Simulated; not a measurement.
# Trans-NiH2(PH3)2 (NiP₂H₈): a short trajectory

What does trans-NiH2(PH3)2 (NiP₂H₈) do in its first 20 fs with a Langevin thermostat, with the temperature set to 1500 K?

The runs use an electronic-structure code, Gaussian basis; PBE/6-31G* with D4 dispersion.

16 further runs of the same task are left out: 16 that didn't finish.

## 1. Structure used throughout

The structure was relaxed beforehand with PBE-D4/def2-SVP.

11 atoms, charge 0, spin multiplicity 1.

Atoms are counted from 1 here; the program's logs count them from 0.

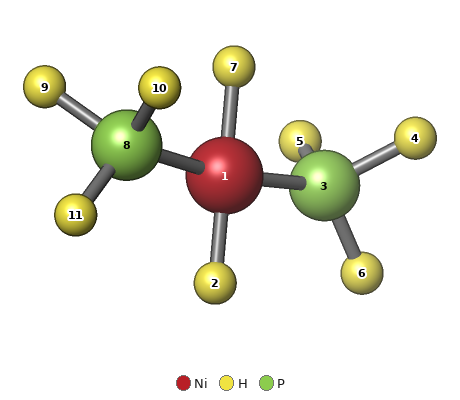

The geometry (nickel red, hydrogen yellow, phosphorus green); atoms are numbered from 1 in the order of the file.

## 2. Dynamics

in.yaml

```yaml
crystal:
  periodic: [false, false, false]
  atoms:
    - {symbol: Ni, position_ang: [0.169966, 0.000378, -0.000946]}
    - {symbol: H, position_ang: [1.678880, 0.003530, 0.005195]}
    - {symbol: P, position_ang: [0.021043, 2.085713, 0.020086]}
    - {symbol: H, position_ang: [-0.728955, 2.696974, 1.080559]}
    - {symbol: H, position_ang: [-0.685277, 2.716030, -1.059201]}
    - {symbol: H, position_ang: [1.124596, 3.005745, 0.050785]}
    - {symbol: H, position_ang: [-1.356234, -0.002992, -0.007934]}
    - {symbol: P, position_ang: [0.029940, -2.085566, -0.019365]}
    - {symbol: H, position_ang: [-0.703448, -2.702684, -1.088083]}
    - {symbol: H, position_ang: [-0.688109, -2.716015, 1.052048]}
    - {symbol: H, position_ang: [1.137577, -3.001102, -0.033143]}
basis:
  gaussian: {orbitals: "6-31G*"}
hamiltonian: {xc: {name: PBE}, dispersion: d4}
md: {timestep: 1 fs, n_steps: 20, ensemble: nvt_langevin, temperature: 1500, initial_velocities: maxwell_boltzmann, friction: 0.01, seed: 563}
scf: {omitted_lower_state_checks: [starts]}
```

Run with:

```console
$ dft run in.yaml --threads 2 --pin off --events-out ev --progress --plain --max-ram 4352MiB
```

Standard output, shortened:

```text
Functional definition: PBE
  name "PBE"
  cite "Perdew, Burke & Ernzerhof, Phys. Rev. Lett. 77, 3865 (1996) doi:10.1103/PhysRevLett.77.3865"
  parent pbe
[...]
1159 factors; their error is unknown
[...]
mean field -59727.65212325 eV, -2194.9507306728 hartree, gradient 1.8e-5 eV, S^2 0.000000; 0 other end points of the search recorded, 0 dependent functions left out
[...]
reference -59727.65217634 eV, -2194.9507326240 hartree; 33, 33 occupied and 57, 57 virtual orbitals, 1159 factors
md step     0: t =     0.00 fs  T =  1363.6 K  F+E_penalty+E_count = -59727.91289799 eV  E_kin = 1.938900 eV  (49 SCF iters)
[...]
md step     5: t =     5.00 fs  T =   898.8 K  F+E_penalty+E_count = -59727.22689674 eV  E_kin = 1.277905 eV  (30 SCF iters, 13 dispersion substeps)
[...]
md step    10: t =    10.00 fs  T =   619.5 K  F+E_penalty+E_count = -59726.79461469 eV  E_kin = 0.880839 eV  (30 SCF iters, 13 dispersion substeps)
[...]
md step    15: t =    15.00 fs  T =   751.9 K  F+E_penalty+E_count = -59726.94764516 eV  E_kin = 1.069154 eV  (30 SCF iters, 13 dispersion substeps)
[...]
md step    19: t =    19.00 fs  T =   787.9 K  F+E_penalty+E_count = -59727.02221596 eV  E_kin = 1.120220 eV  (30 SCF iters, 13 dispersion substeps)
[...]
md step    20: t =    20.00 fs  T =   872.6 K  F+E_penalty+E_count = -59727.07014373 eV  E_kin = 1.240713 eV  (12 SCF iters, 13 dispersion substeps)
Total energy: -59727.07019698 eV, -2194.9293452768 hartree
Atom 0 at     0.163417    -0.065820    -0.043951 Å, force    -1.971259     1.732862     0.101258 eV/Å
Atom 1 at     1.469854    -0.130329     0.689650 Å, force     0.044809    -0.212125    -0.010373 eV/Å
Atom 2 at     0.125618     2.111160    -0.012850 Å, force    -0.988933    -0.030862    -1.505201 eV/Å
Atom 3 at    -0.643647     3.025788     0.785455 Å, force     0.077328    -0.538129     0.312334 eV/Å
Atom 4 at    -0.663361     2.532385    -1.225363 Å, force     1.105779     0.035477     0.815134 eV/Å
Atom 5 at     1.296169     2.959693    -0.071086 Å, force    -0.304293    -0.207584    -0.192269 eV/Å
Atom 6 at    -1.435758    -0.147713    -0.571776 Å, force     1.060774     0.351036     0.377660 eV/Å
Atom 7 at    -0.219369    -2.039052    -0.056649 Å, force     2.472093    -0.730770     0.174446 eV/Å
Atom 8 at    -0.756990    -2.839550    -1.090204 Å, force    -0.086737     0.078092    -0.402392 eV/Å
Atom 9 at    -0.836460    -2.758506     0.970476 Å, force    -0.472999     0.032295     0.657070 eV/Å
Atom 10 at     1.102090    -2.675403     0.119555 Å, force    -0.936563    -0.510291    -0.327667 eV/Å
Dipole moment:    -0.112875     0.106862    -0.065906 e Å
Checks for a lower state left out: starts
```

It took 24 s on 2 threads of Intel Xeon 6975P-C, shared host.

## 3. Frames and traces

Step by step, with energies from the first frame:

```csv
time (fs),T (K),potential (meV),Ni1–H7 (Å)
0.0,1364,0.0,1.526
1.0,1305,71.9,1.571
2.0,1151,263.7,1.610
3.0,1009,473.7,1.640
4.0,948,617.7,1.657
5.0,899,686.0,1.655
6.0,855,731.4,1.636
7.0,792,802.6,1.606
8.0,798,896.5,1.564
9.0,759,1009.8,1.516
10.0,619,1118.3,1.469
11.0,579,1189.5,1.428
12.0,611,1200.5,1.400
13.0,692,1137.7,1.390
14.0,759,1032.4,1.401
15.0,752,965.3,1.434
16.0,741,978.6,1.481
17.0,722,998.6,1.538
18.0,769,954.2,1.594
19.0,788,890.7,1.643
20.0,873,842.8,1.686
```

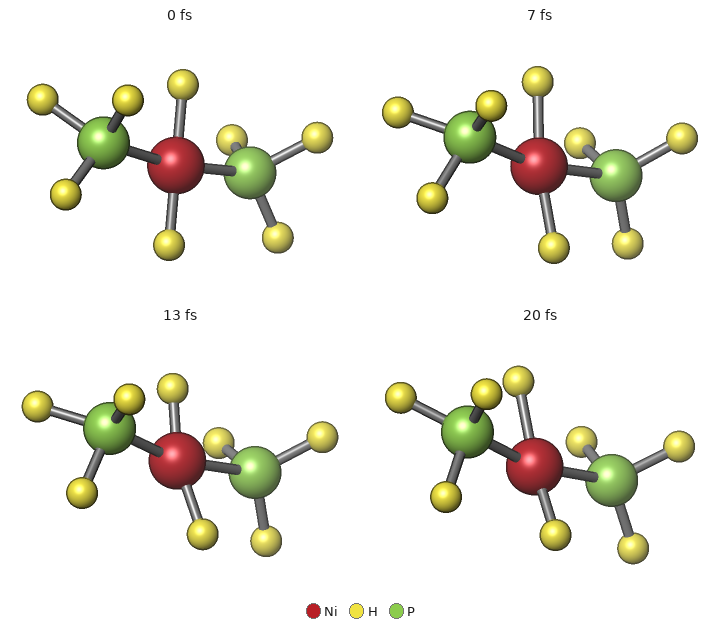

Four frames; sticks are those of the first frame.

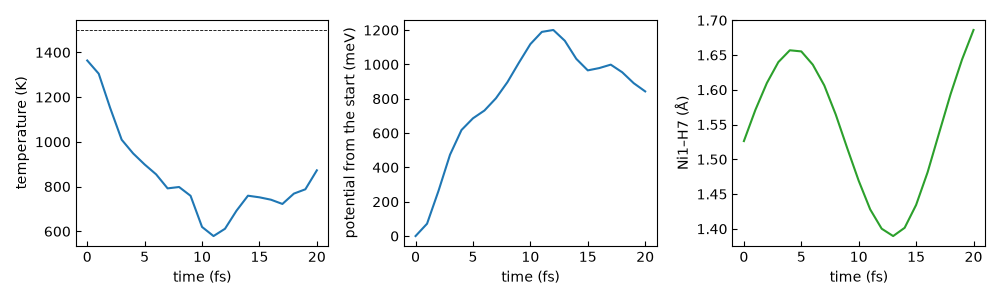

Temperature (the set value dashed), potential energy and the bond that swings most.

Positions (Å) and forces (eV/Å) at 20.0 fs:

```xyz
11

Ni    0.163   -0.066   -0.044   -1.971    1.733    0.101
H     1.470   -0.130    0.690    0.045   -0.212   -0.010
P     0.126    2.111   -0.013   -0.989   -0.031   -1.505
H    -0.644    3.026    0.785    0.077   -0.538    0.312
H    -0.663    2.532   -1.225    1.106    0.035    0.815
H     1.296    2.960   -0.071   -0.304   -0.208   -0.192
H    -1.436   -0.148   -0.572    1.061    0.351    0.378
P    -0.219   -2.039   -0.057    2.472   -0.731    0.174
H    -0.757   -2.840   -1.090   -0.087    0.078   -0.402
H    -0.836   -2.759    0.970   -0.473    0.032    0.657
H     1.102   -2.675    0.120   -0.937   -0.510   -0.328
```

## 4. Outcome

```
                         quantity                          value
                           length             20 steps of 1.0 fs
temperature, first and last frame                    1364, 873 K
         temperature, second half  mean 719 K, from 579 to 873 K
           swing of the potential                       1201 meV
                  range of Ni1–H7               1.390 to 1.686 Å
```

**Reading.** From 1364 K at the start the temperature swings between 579 and 1364 K: with 11 atoms it has no steady value yet; starting near a minimum, about half of the kinetic energy flows into the potential. Ni1–H7 swings most, by 0.30 Å; no bond breaks. A run of 20 fs gives no averages.
